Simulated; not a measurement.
# Refractive index and extinction of GaS

GaS (space group P6₃/mmc, No. 194), with a = 3.585 Å and c = 15.500 Å. The response was computed with PBE, for independent particles, on a mesh of 9 × 9 × 2 k-points with the bands interpolated in between, with Gaussian lines of 0.17 eV full width. The curves follow from the dielectric function for the field along the optic axis.

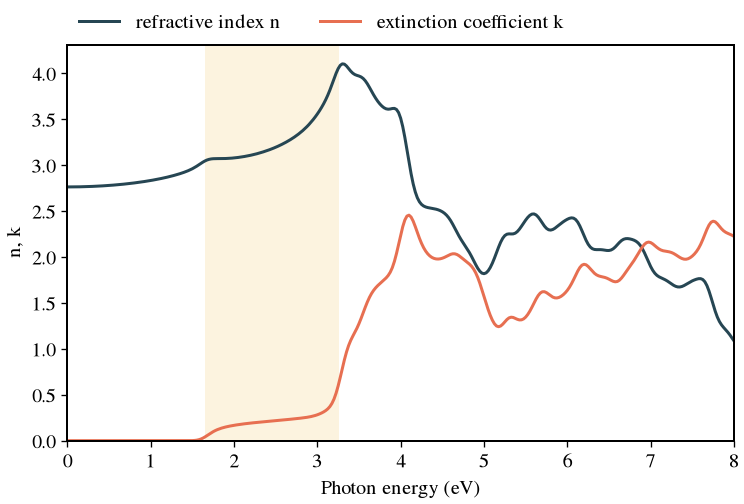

Far below the gap n is 2.76, and at 1 eV it has grown to 2.83. The smallest vertical gap is 1.65 eV. n is largest at 3.3 eV, with 4.10. Past its maximum n falls steeply while k is large: the anomalous dispersion of a strong absorption band. Visible light is shaded.

Excitons are missing, so measured absorption is stronger near its onset. Local fields are left out too. The gap of PBE is as a rule too small: direct transitions that show just above it here may need more energy in the real crystal.

Cost of the run (SCF, optical response and bands, PBE, GaS, 8 atoms, k-mesh 7×7×2, cutoff 420 eV, dense mesh 9×9×2): 50 s of wall time on 8 threads of Arm Neoverse V1, shared host.
